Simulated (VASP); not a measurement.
# Electron bands of GaSb, by element

GaSb in the cubic space group F4̄3m, a = 6.118 Å. A PBE calculation by VASP (a plane-wave cutoff of 350 eV and 6 × 6 × 6 k-points). The size of the dots shows how much of each state lies on each element, as shares of the weight projected on atoms.

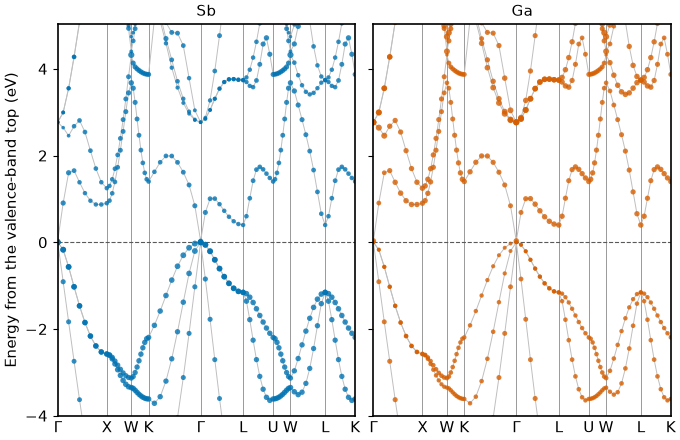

At the valence-band top, at Γ, 70 % of the weight lies on Sb and 30 % on Ga. At the conduction-band bottom, at Γ, 59 % of the weight lies on Ga and 41 % on Sb. Both band edges lie at Γ on this path. The smallest gap on the path, 0.03 eV, is a vertical one to within 0.01 eV. Spin–orbit coupling is left out; with Sb in the crystal it would split and shift some of these bands, gaps included.

Run time: 17 s on 4 MPI ranks of AMD EPYC 7R43 (Zen 3), shared host (VASP, SCF and bands, PBE, GaSb, 2 atoms, k-mesh 6×6×6, cutoff 350 eV).
